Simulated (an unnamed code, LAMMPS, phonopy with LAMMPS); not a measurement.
System: WS2, space group P-3m1.

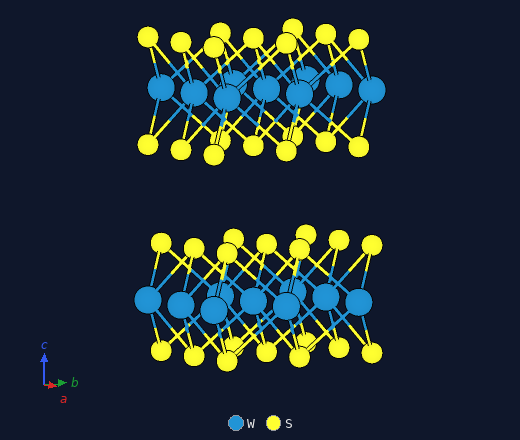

The structure (tungsten blue, sulfur yellow). 3×3×1 cells are drawn.

```xyz
6
Lattice="3.1261 0.0000 0.0000 -1.5631 2.7073 0.0000 0.0000 0.0000 23.3302" Properties=species:S:1:pos:R:3
W     0.0000    1.8049   14.7011
W     1.5631    0.9024    8.6291
S     0.0000    1.8049    7.0692
S     1.5631    0.9024   13.1385
S     0.0000    1.8049   10.1917
S     1.5631    0.9024   16.2611
```

Method: DFT LDA, scalar-relativistic, plane waves, PAW (unnamed code). Settings: cutoff 420 eV, 12×12×1 k-mesh, fixed occupations, 4×4×1 q-mesh. Values taken over the cell's volume include its vacuum.

No LO-TO term.

Question: Predict the phonon branches.

With 6 atoms in the cell there are 18 branches, three of them acoustic and zero at Γ. The masses differ by a factor of 5.7 (W against S): the 12 top branches, three for each S, split off, and on this path no mode lies between 186 and 298 cm⁻¹. The highest branch reaches 442 cm⁻¹ on this path, at Γ. No branch goes imaginary on this path.

No LO-TO term. The phonon branches at the labelled points (cm⁻¹):

```tsv
point	branch 1	branch 2	branch 3	branch 4	branch 15	branch 16	branch 17	branch 18
Γ	0	0	0	20	420	422	441	442
M	131	132	142	145	374	374	410	410
K	147	147	150	150	364	365	399	399
Γ	0	0	0	20	420	422	441	442
A	0	0	0	20	420	422	441	442
L	131	132	142	145	374	374	410	410
H	147	147	150	150	364	365	399	399
A	0	0	0	20	420	422	441	442
jump to L	131	132	142	145	374	374	410	410
M	131	132	142	145	374	374	410	410
jump to H	147	147	150	150	364	365	399	399
K	147	147	150	150	364	365	399	399
```

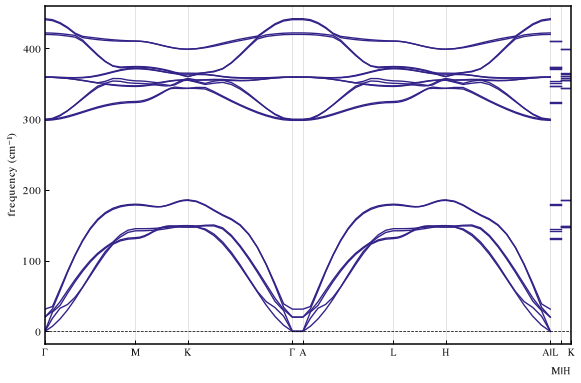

Phonon branches along the path.

Run time: 9.7 min on 2 threads of Arm Neoverse V2, shared host (unnamed code, DFPT phonons, LDA, WS2, 6 atoms, k-mesh 12×12×1, cutoff 420 eV, q-mesh 4×4×1).

[Host names and launcher messages were left out of these logs when they were recorded.]

[Logs are printed without paths, hosts, clocks, repeated set-up lines and the standing remarks that a program may print on its own settings, such as how far it seeks lower states.]

[Hosts, paths, dates, database ids (printed as entryN), source tags and the programs' standing remarks are cut or masked in the printed files.]
